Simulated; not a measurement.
# Lu2CCl2 (layers cut from the bulk crystal): G0W0 under other settings

Aim: change settings of a G0W0 run on Lu2CCl2 (layers cut from the bulk crystal) and see what moves.

Calculated with an electronic-structure code; G0W0 on PBEsol, plane waves, PAW.

In doubt: one-shot GW on d or f shells is unsure, so the values of those runs are not to be relied on; GW ran without a cut-off Coulomb interaction for the vacuum (step 4), so the values of those runs are not to be relied on.

## Step 1: Starting point

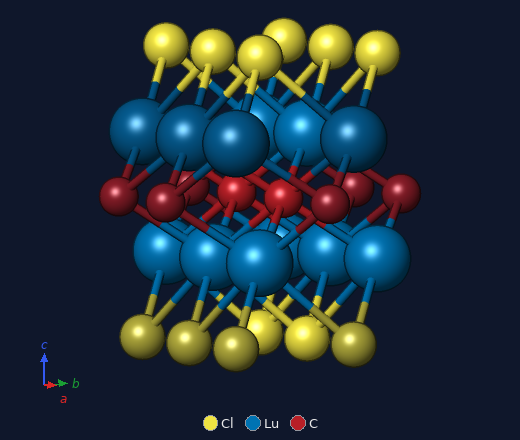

Start, viewed from the side, with the c axis up; chlorine yellow, lutetium blue, carbon red. 2×1×1 cells are drawn. Some periodic images of atoms are drawn too.

The cell holds 5 atoms: 2 Cl, 2 Lu and 1 C. Its edges and angles: a = 3.531 Å, b = 3.531 Å, c = 35.200 Å, α = 90.0°, β = 90.0°, γ = 120.0°. It derives from Lu2CCl2. Vacuum lies along c.

The structure was relaxed with PBEsol-D3(BJ). The runs that relaxed it are not among those shown. Spin-orbit coupling is left out unless a step names it. The default PAW set here is soft_2. Its files were made with PBE. The Coulomb interaction is cut off across the vacuum.

## Step 2: The base run: 3×3×1 mesh, 210 empty bands, screening to 39 eV

G0W0 replaces the xc potential by the self-energy, built once from these orbitals. Only a window of levels is corrected, while the sums run over the empty bands that the input names.

The input, input.yaml:

```yaml
crystal:
  lattice:
    - [3.5308224587, 0.0, 0.0]
    - [-1.7654112294, 3.0577819455, 0.0]
    - [0.0, 0.0, 35.2]
  atoms:
    - { symbol: Cl, position: [0.2762067727, 0.7237932273, 0.4147911811] }
    - { symbol: Lu, position: [0.9428734393, 0.0571265607, 0.4635571155] }
    - { symbol: C, position: [0.609540106, 0.390459894, 0.5] }
    - { symbol: Lu, position: [0.2762067727, 0.7237932273, 0.5364428845] }
    - { symbol: Cl, position: [0.9428734393, 0.0571265607, 0.5852088189] }
  periodic: [true, true, false]
kpoints:
  mp_grid: { grid: [3, 3, 1] }
hamiltonian:
  xc: pbesol
scf:
  occupations: { method: fixed }
gw:
  n_empty_bands: 210
  ecut_chi: 39.0
  qp_bands: [v2, c2]
  qp_kpoints: band_edges
  screening: { model: contour_deformation }
```

Started as:

```sh
> dft run input.yaml --threads 4 --pin off --max-ram 17510MiB --backend cpu --events-out ev --progress --plain --runs-dir out
```

Numbers of over 12 decimals in the logs are rounded to 6 here.

The log of the run:

```text
Engine: dft, aarch64-unknown-linux-gnu
Pseudopotentials: kind: paw
Pseudopotential: Cl, paw, valence charge 7, recommended cutoff 420 eV (normal), Cl.paw
Pseudopotential: Lu, paw, valence charge 25, recommended cutoff 420 eV (normal), Lu.paw
Pseudopotential: C, paw, valence charge 4, recommended cutoff 420 eV (normal), C.paw
Functional definition: PBEsol
  exchange = pbesol_x
  correlation = pbesol_c
Crystal: 5 atoms, lattice volume = 380.036 Å³
Basis set: ecut = 420 eV, 7383 PW (Γ)
Bands: 41, of which v1, the nominal top of the filled ones, is band 34 counted from 1 (33 counted from 0)
Symmetry: 12 space group operations
Space group: P-3m1 (ITA 164), of the structure as read, at distance tolerance 7.2e-5 Å
k-points: 3 of 9
Non-local potential: Cl, projectors of the file, l = 0: 2, l = 1: 2, l = 2: 2
Non-local potential: Lu, projectors of the file, l = 0: 3, l = 1: 2, l = 2: 2, l = 3: 3
Non-local potential: C, projectors of the file, l = 0: 2, l = 1: 2, l = 2: 1
PAW form: soft (Blöchl's): semilocal exchange-correlation on the pseudo side does not see the compensation charge
PAW frozen core: Cl, regenerated for the run's functional, and the local potential with it (the file was generated under x = pbe(κ = 0.804, μ = 0.219515), c = pbe(β = 0.066725))
PAW frozen core: Lu, regenerated for the run's functional, and the local potential with it (the file was generated under x = pbe(κ = 0.804, μ = 0.219515), c = pbe(β = 0.066725))
PAW frozen core: C, regenerated for the run's functional, and the local potential with it (the file was generated under x = pbe(κ = 0.804, μ = 0.219515), c = pbe(β = 0.066725))
PAW one-centre angular grid: Cl, 110 points (default); XC on 64 Gauss nodes
PAW one-centre angular grid: Lu, 590 points (default); XC on 64 Gauss nodes
PAW one-centre angular grid: C, 110 points (default); XC on 64 Gauss nodes
Initial density: superposition of atomic densities (neutral atoms: chi_scale 0, normalization atom), corrected by the library's trained network
Initial wavefunctions: pseudopotential atomic-orbital guess
Functional: x = pbesol(κ = 0.804, μ = 0.123457), c = pbesol(β = 0.046)
SCF iter   1: F=—  HF=-31598.898396 eV  |F-HF|=—  |Δ(HF+E_count)|=         —  Δρ=1.94e-3  dr2=2.39e-2  ethr=1.77e-3  ⟨swp⟩=7.7  Hψ=679  notcnv=0  defer=12
preconditioner: auto → Resta (q_TF=auto, 2.048 Å⁻¹)  ε∞=2.3  [insulator: Δε(μ)=1.129 eV  Ē_g=13.147 eV  n_scr=22 (ndim 8)  ℏωp=15.2 eV  f_vac=0.743  ε∞_Penn≈2.3  vacuum switching on, ρ_ref=1.3e-2 e/Å³]
SCF iter   2: F=—  HF=-31598.895122 eV  |F-HF|=—  |Δ(HF+E_count)|=   3.27e-3  Δρ=8.46e-4  dr2=1.93e-3  ethr=3.52e-5  ⟨swp⟩=3.7  Hψ=332  notcnv=0  defer=14
[...]
SCF 1 converged in 8 iterations: F = -31598.895226 eV  dr2 = 1.38e-8
[...]
NSCF: frozen V_eff on 3 k-points
G₀W₀ screening: q 1/3
[... further progress lines ...]
NSCF: frozen V_eff on 1 k-points
SCF converged after 8 iterations
Free energy (F): -31598.895226 eV
Harris-Foulkes:  -31598.895226 eV  (|F-HF|=1.80e-8)
Internal energy: -31598.895226 eV  (E = F + TS)
E sigma→0 (E₀):  -31598.895226 eV
Fermi energy:    -5.587823 eV
--- Per-component energies (eV) ---
  E_band       = -1130.848567
  E_kinetic    = 1256.607918
  E_local      = -274363.893259  (includes V_loc(G=0)·N_el)
  E_nonlocal   = 1246.456263
  E_hartree    = 135427.892286
  E_xc         = -697.044735
  E_vxc        = -822.954413  (∫ρ·V_xc dr)
  E_paw        = -15889.233096  (= ΣΔE_a)
  E_vpaw       = 697.138453  (= ΣTr[D̂ρ^β])
  E_aug_tail   = 0.000247  (compensation charges beyond the density's cutoff)
  E_ewald      = 121417.756850
  E_core_change = 2.562300  (= ΣΔE_core)
  E_smearing   = -0.000000  (= −TS)
  E_closure    = 0.000000  (closes the sum)
  Σ components = -31598.895226   (vs F -31598.895226, Δ=0.00e0)
--- Band table (eV) ---
  k-point 0: bands = [... 30 lower, -8.1985, -6.7742, -5.5878, -5.5878, -2.4108, -2.4108, -2.2325, -1.4673 (-1.4673°), ... 3 higher]
  k-point 1: bands = [... 30 lower, -8.5114, -7.0373, -6.4567, -5.7440, -4.4520, -1.3261, -0.9356, -0.3632, ... 3 higher]
  k-point 2: bands = [... 30 lower, -8.8791, -7.0995, -7.0995, -6.0969, -2.0507, -1.6086, -1.6086, -0.1209, ... 3 higher]
  ° read free of the cell's end (the report's vacuum.weakly_bound_levels)
--- G₀W₀: contour deformation, 7 samples at zero and on the imaginary axis and 1 off it, 9 q-points, 210 empty bands' worth ---
  eigenvalues of the whole cell's RPA ε∞ on this k-mesh (on a slab, of 1 + 4πα/V) = 1.1930, 6.6261, 6.6261; static W/v taken at q = 0 is 0.335321
  bands read: the sum over 244 bands ends inside a degenerate multiplet in 1 slot, whose members it reads at an even weight; the widest, k=0: bands 244 to 245 (counted from 1) at 1/2 each
  gw.qp_kpoints: band_edges: 3 of 3 stored k-points solved, in 1 pass; an edge of the gap read off the rows below is read off those points alone
    ik  band        ε_KS         Σx   Σc(E_QP)       V_xc       Z   E_QP_lin       E_QP  E_QP is
     0    33     -5.5878   -20.8438     2.7878   -18.0639  0.6790    -5.5799    -5.5799  root
     0    34     -5.5878   -20.8438     2.7878   -18.0639  0.6790    -5.5799    -5.5799  root
     0    35     -2.4108    -9.1284    -4.7188   -14.6114  0.7225    -1.5634    -1.6466  root
     0    36     -2.4108    -9.1284    -4.7188   -14.6114  0.7225    -1.5634    -1.6466  root
     1    33     -6.4567   -18.8341     2.7289   -16.1187  0.6693    -6.4433    -6.4432  root
     1    34     -5.7440   -20.1261     2.8662   -17.2987  0.6754    -5.7053    -5.7051  root
     1    35     -4.4520    -8.9492    -3.9413   -13.4056  0.6980    -3.9153    -3.9369  root
     1    36     -1.3261    -8.7897    -4.4328   -13.8725  0.7061    -0.6335    -0.6761  root
     2    33     -7.0995   -18.7280     3.0271   -15.6988  0.6651    -7.1015    -7.1015  root
     2    34     -6.0969   -18.5089     2.7227   -15.8703  0.6716    -6.0134    -6.0129  root
     2    35     -2.0507    -9.5286    -4.4557   -14.6398  0.6957    -1.3522    -1.3952  root
     2    36     -1.6086   -10.0271    -4.5044   -15.2529  0.6923    -0.8354    -0.8872  root
```

It took 16 s on 4 threads of Arm Neoverse V2, shared host; peak memory 1.2 GiB; 61 s of CPU time.

This step gave:

```
bands summed                                 : 244
plane waves in the screening matrix          : 197
q-points in the mesh                         : 9
G0W0 gap on the mesh                         : 1.643 eV
k of the valence top                         : 0, 0, 0
k of the conduction bottom                   : 0, 0.3333, 0
starting gap on the mesh                     : 1.136 eV
Z at the valence top                         : 0.6790
Z at the conduction bottom                   : 0.6980
least direct G0W0 gap on the computed points : 1.768 eV
```

The gap on the mesh goes from 1.14 eV to 1.64 eV, a correction of +0.51 eV. Between the two edge states, bare exchange in place of the xc potential would open the gap by 7.24 eV, and correlation takes back 6.73 eV.

## Step 3: Variant: taller cell

The cell differs from the one that the last finished run ended in (c 35.200 → 47.200 Å).

The input, input.yaml:

```yaml
crystal:
  lattice:
    - [3.5308224587, 0.0, 0.0]
    - [-1.7654112294, 3.0577819455, 0.0]
    - [0.0, 0.0, 47.2]
  atoms:
    - { symbol: Cl, position: [0.2762067727, 0.7237932273, 0.4364544402] }
    - { symbol: Lu, position: [0.9428734393, 0.0571265607, 0.4728222556] }
    - { symbol: C, position: [0.609540106, 0.390459894, 0.5] }
    - { symbol: Lu, position: [0.2762067727, 0.7237932273, 0.5271777444] }
    - { symbol: Cl, position: [0.9428734393, 0.0571265607, 0.5635455598] }
  periodic: [true, true, false]
kpoints:
  mp_grid: { grid: [3, 3, 1] }
hamiltonian:
  xc: pbesol
scf:
  occupations: { method: fixed }
gw:
  n_empty_bands: 281
  ecut_chi: 39.0
  qp_bands: [v2, c2]
  qp_kpoints: band_edges
  screening: { model: contour_deformation }
```

The log of the run:

```text
[...]
Crystal: 5 atoms, lattice volume = 509.594 Å³
Basis set: ecut = 420 eV, 9871 PW (Γ)
Bands: 41, of which v1, the nominal top of the filled ones, is band 34 counted from 1 (33 counted from 0)
[... 1 set-up line as in the run before ...]
[...]
k-points: 3 of 9
[...]
SCF iter   1: F=—  HF=-31598.898860 eV  |F-HF|=—  |Δ(HF+E_count)|=         —  Δρ=1.68e-3  dr2=2.40e-2  ethr=1.77e-3  ⟨swp⟩=7.7  Hψ=659  notcnv=0  defer=12
[...]
SCF iter   8: F=-31598.895172 eV  HF=-31598.895172 eV  |F-HF|=1.26e-8  |Δ(HF+E_count)|=   1.67e-7  Δρ=1.61e-6  dr2=6.82e-9  ethr=1.47e-10  ⟨swp⟩=23.7  Hψ=873  notcnv=0
SCF 1 converged in 8 iterations: F = -31598.895172 eV  dr2 = 6.82e-9
[...]
NSCF: frozen V_eff on 3 k-points
G₀W₀ screening: q 1/3
[... further progress lines ...]
[...]
SCF converged after 8 iterations
Free energy (F): -31598.895172 eV
[...]
Internal energy: -31598.895172 eV  (E = F + TS)
E sigma→0 (E₀):  -31598.895172 eV
Fermi energy:    -5.587904 eV
[...]
--- Band table (eV) ---
  k-point 0: bands = [... 30 lower, -8.1986, -6.7743, -5.5879, -5.5879, -2.4109, -2.4109, -2.2326, -1.4674 (-1.4674°), ... 3 higher]
  k-point 1: bands = [... 30 lower, -8.5115, -7.0374, -6.4568, -5.7441, -4.4522, -1.3262, -0.9357, -0.3633, ... 3 higher]
  k-point 2: bands = [... 30 lower, -8.8792, -7.0996, -7.0996, -6.0971, -2.0508, -1.6087, -1.6087, -0.1210, ... 3 higher]
  ° read free of the cell's end (the report's vacuum.weakly_bound_levels)
[...]
0    33     -5.5879   -20.8437     2.7859   -18.0638  0.6790    -5.5818    -5.5818  root
     0    34     -5.5879   -20.8437     2.7859   -18.0638  0.6790    -5.5818    -5.5818  root
     0    35     -2.4109    -9.1284    -4.7218   -14.6114  0.7227    -1.5671    -1.6497  root
     0    36     -2.4109    -9.1284    -4.7218   -14.6114  0.7227    -1.5671    -1.6497  root
     1    33     -6.4568   -18.8343     2.7279   -16.1188  0.6693    -6.4444    -6.4444  root
     1    34     -5.7441   -20.1262     2.8646   -17.2988  0.6755    -5.7070    -5.7069  root
     1    35     -4.4522    -8.9492    -3.9438   -13.4056  0.6980    -3.9182    -3.9395  root
     1    36     -1.3262    -8.7897    -4.4347   -13.8725  0.7055    -0.6361    -0.6781  root
     2    33     -7.0996   -18.7281     3.0256   -15.6989  0.6651    -7.1031    -7.1031  root
     2    34     -6.0971   -18.5090     2.7215   -15.8703  0.6717    -6.0147    -6.0142  root
     2    35     -2.0508    -9.5286    -4.4576   -14.6398  0.6958    -1.3545    -1.3972  root
     2    36     -1.6087   -10.0272    -4.5069   -15.2529  0.6923    -0.8386    -0.8899  root
```

The job ended after 24 s (4 threads; peak memory 1.7 GiB; 90 s of CPU time).

The G0W0 gap on the mesh is 1.642 eV.

Against the base:

| setting | base | variant |
| --- | --- | --- |
| empty bands | 210 | 281 |
| cell height (Å) | 35.2 | 47.2 |

| quantity | variant | base |
| --- | --- | --- |
| starting gap on the mesh | 1.136 | 1.136 |
| G0W0 gap on the mesh | 1.642 | 1.643 |
| least direct G0W0 gap on the computed points | 1.767 | 1.768 |
| Z at the valence top | 0.679 | 0.679 |
| Z at the conduction bottom | 0.698 | 0.698 |

## Step 4: Variant: repeated sheets, Coulomb interaction not cut

The cell differs from the one that the last finished run ended in (c 47.200 → 30.000 Å).

The input, input.yaml:

```yaml
crystal:
  lattice:
    - [3.5308224587, 0.0, 0.0]
    - [-1.7654112294, 3.0577819455, 0.0]
    - [0.0, 0.0, 30.0]
  atoms:
    - { symbol: Cl, position: [0.2762067727, 0.7237932273, 0.4000216525] }
    - { symbol: Lu, position: [0.9428734393, 0.0571265607, 0.4572403489] }
    - { symbol: C, position: [0.609540106, 0.390459894, 0.5] }
    - { symbol: Lu, position: [0.2762067727, 0.7237932273, 0.5427596511] }
    - { symbol: Cl, position: [0.9428734393, 0.0571265607, 0.5999783475] }
  periodic: [true, true, true]
kpoints:
  mp_grid: { grid: [3, 3, 1] }
hamiltonian:
  xc: pbesol
scf:
  occupations: { method: fixed }
gw:
  n_empty_bands: 179
  ecut_chi: 39.0
  qp_bands: [v2, c2]
  qp_kpoints: band_edges
  screening: { model: contour_deformation }
```

The log of the run:

```text
[...]
Crystal: 5 atoms, lattice volume = 323.895 Å³
Basis set: ecut = 420 eV, 6299 PW (Γ)
Bands: 41, of which v1, the nominal top of the filled ones, is band 34 counted from 1 (33 counted from 0)
[... 1 set-up line as in the run before ...]
[...]
k-points: 3 of 9
[...]
SCF iter   1: F=—  HF=-31598.898785 eV  |F-HF|=—  |Δ(HF+E_count)|=         —  Δρ=2.14e-3  dr2=2.53e-2  ethr=1.77e-3  ⟨swp⟩=6.0  Hψ=542  notcnv=0  defer=14
[...]
SCF iter   8: F=-31598.895224 eV  HF=-31598.895224 eV  |F-HF|=1.57e-8  |Δ(HF+E_count)|=   2.36e-7  Δρ=2.06e-6  dr2=1.08e-8  ethr=1.47e-10  ⟨swp⟩=16.7  Hψ=821  notcnv=0
SCF 1 converged in 8 iterations: F = -31598.895224 eV  dr2 = 1.08e-8
[...]
G₀W₀ screening: q 1/3
[... further progress lines ...]
[...]
SCF converged after 8 iterations
Free energy (F): -31598.895224 eV
[...]
Internal energy: -31598.895224 eV  (E = F + TS)
E sigma→0 (E₀):  -31598.895224 eV
Fermi energy:    -0.793007 eV
[...]
--- Band table (eV) ---
  k-point 0: bands = [... 30 lower, -3.4038, -1.9794, -0.7930, -0.7930, 2.3840, 2.3840, 2.5623, 3.3274, ... 3 higher]
  k-point 1: bands = [... 30 lower, -3.7167, -2.2425, -1.6619, -0.9492, 0.3427, 3.4687, 3.8592, 4.4316, ... 3 higher]
  k-point 2: bands = [... 30 lower, -4.0843, -2.3047, -2.3047, -1.3021, 2.7441, 3.1862, 3.1862, 4.6739, ... 3 higher]
[...]
0    33     -0.7930   -20.9098     2.8696   -18.0638  0.6828    -0.7695    -0.7695  root
     0    34     -0.7930   -20.9098     2.8696   -18.0638  0.6828    -0.7695    -0.7695  root
     0    35      2.3840    -9.1092    -4.7066   -14.6114  0.7276     3.2669     3.1797  root
     0    36      2.3840    -9.1092    -4.7066   -14.6114  0.7276     3.2669     3.1797  root
     1    33     -1.6619   -18.9061     2.8109   -16.1188  0.6729    -1.6383    -1.6383  root
     1    34     -0.9492   -20.1675     2.9418   -17.2988  0.6792    -0.8765    -0.8761  root
     1    35      0.3427    -8.8935    -3.9498   -13.4056  0.7020     0.9292     0.9049  root
     1    36      3.4687    -8.7642    -4.4295   -13.8724  0.7097     4.1910     4.1475  root
     2    33     -2.3047   -18.7689     3.1000   -15.6988  0.6688    -2.2747    -2.2747  root
     2    34     -1.3021   -18.5631     2.8004   -15.8702  0.6753    -1.1954    -1.1947  root
     2    35      2.7441    -9.4770    -4.4633   -14.6398  0.6994     3.4903     3.4436  root
     2    36      3.1862   -10.0061    -4.4922   -15.2529  0.6962     3.9934     3.9408  root
```

Wall time 9.3 s (4 threads); peak memory 0.94 GiB; 34 s of CPU time.

Against the base:

| setting | base | variant |
| --- | --- | --- |
| empty bands | 210 | 179 |
| cell height (Å) | 35.2 | 30.0 |
| Coulomb cut-off | across the vacuum | none |

| quantity | variant | base |
| --- | --- | --- |
| starting gap on the mesh | 1.136 | 1.136 |
| G0W0 gap on the mesh | 1.674 | 1.643 |
| least direct G0W0 gap on the computed points | 1.781 | 1.768 |
| Z at the valence top | 0.683 | 0.679 |
| Z at the conduction bottom | 0.702 | 0.698 |

## Step 5: Results

```
base                                         : 1.64 eV, 16 s
taller cell                                  : 1.64 eV, 24 s
repeated sheets, Coulomb interaction not cut : 1.67 eV, 9.3 s
```

**Reading.** Taller cell: the gap moves by −0.001 eV. The variant differs from the base in empty bands and cell height together, so the change can't be laid to one of them. Repeated sheets, Coulomb interaction not cut: the gap moves by +0.03 eV; such settings are too crude to quote. The variant differs from the base in empty bands, cell height and Coulomb cut-off together, so the change can't be laid to one of them. All runs here use a coarse mesh and modest cutoffs; they test settings and are not final values. Mesh or cutoff lie under what a gap needs, so these runs test behaviour and cost; their gaps are not to be quoted. The mesh in the plane is coarse for a sheet; gap and any exciton binding can still move on denser ones. The many-body steps are scalar-relativistic: spin-orbit coupling is not in them.

[Paths, hosts, dates, memory and timing lines, banners, echoed tables and standing remarks are left out of the program output.]

[Logs are printed without paths, hosts, clocks, repeated set-up lines and the standing remarks that a program may print on its own settings, such as how far it seeks lower states.]

[Runs of the session that timed out or met a known fault of the program may be left out.]

[Cells called generated may have been cut or substituted from an entry of the Crystallography Open Database or the Materials Project.]

[Hosts, paths, dates, database ids (printed as entryN), source tags and the programs' standing remarks are cut or masked in the printed files.]
